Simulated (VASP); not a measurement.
# Electron bands of Al₂O₃, by element

Corundum (Al₂O₃), trigonal, space group R3̄c (No. 167); a = 4.760 Å and c = 12.996 Å. Computed with TB-mBJ in VASP (4 × 4 × 4 k-points). The size of the dots shows how much of each state lies on each element, as shares of the weight projected on atoms.

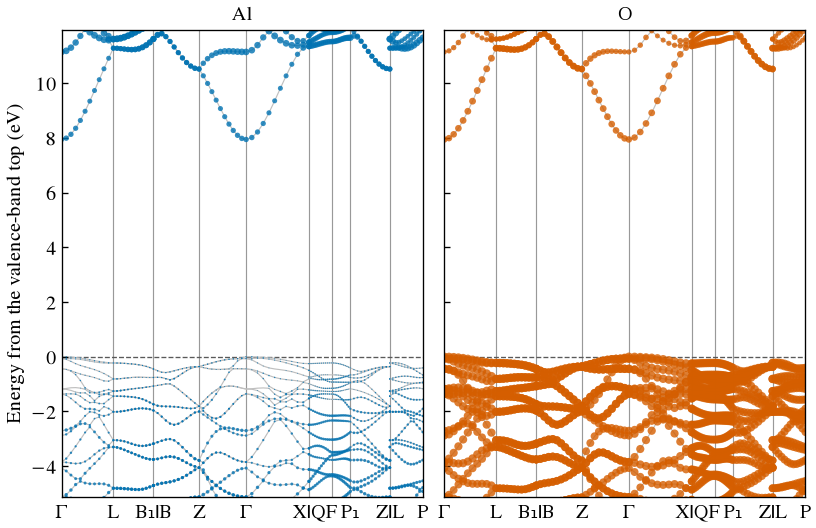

At the valence-band top, at Γ, 97 % of the weight lies on O and 3 % on Al. At the conduction-band bottom, at Γ, 59 % of the weight lies on O and 41 % on Al. Both band edges lie at Γ on this path. The smallest gap on the path, 7.94 eV, is a vertical one to within 0.01 eV.

Cost of the run (VASP, SCF and bands, TB-mBJ, Al2O3, 10 atoms, k-mesh 4×4×4, cutoff 520 eV): 2.4 min of wall time on 8 MPI ranks of AMD EPYC 7R43 (Zen 3), shared host.
